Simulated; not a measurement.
Here is a crystal structure:

```
In P
1.0
     5.95979    0.00000    0.00000
     0.00000    5.95979    0.00000
     0.00000    0.00000    5.95979
In P
4 4
Direct
  0.00000 0.00000 0.00000
  0.00000 0.50000 0.50000
  0.50000 0.00000 0.50000
  0.50000 0.50000 0.00000
  0.25000 0.25000 0.25000
  0.25000 0.75000 0.75000
  0.75000 0.25000 0.75000
  0.75000 0.75000 0.25000
```

Describe what this structure looks like.

Answer. The stoichiometry is InP. It is face-centred cubic, space group F-43m (No. 216). This arrangement goes by the name zinc blende (sphalerite type). With Z = 4, the cell contains 4 In, 4 P. Each In atom has four P in a tetrahedral arrangement at 2.58 Å around it. The neighbours of P are four In in a tetrahedral arrangement at 2.58 Å. The bonds build a three-dimensional framework.

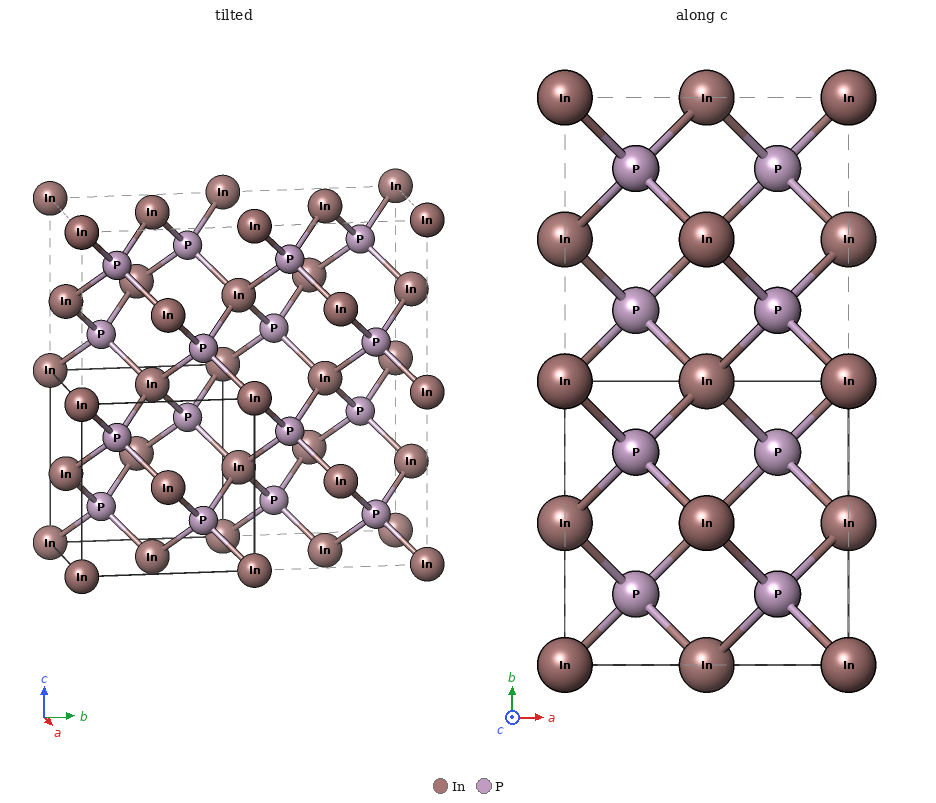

Shown here is a ball-and-stick view of the crystal, taken slightly off an axis and along the c axis. A 1×2×2 array of cells is drawn; the conventional unit cell has the solid edges. Colours: indium brown, phosphorus pink.

Starting structure: a structure listed in the Materials Project. Earlier steps of the study may have refined or changed the cell and positions. It was the input of a calculation with the program.

The PBE phonon run behind this took 32 s of wall time on 4 threads of Intel Xeon at 2.1 GHz (Emerald Rapids), with a peak memory of 0.66 GiB. The command was `dft run input.yaml --threads 4 --pin off --max-ram 8192MiB --backend cpu --events-out ev --progress --plain --runs-dir out`. The host was shared, so the time is rough. The program was a development build.
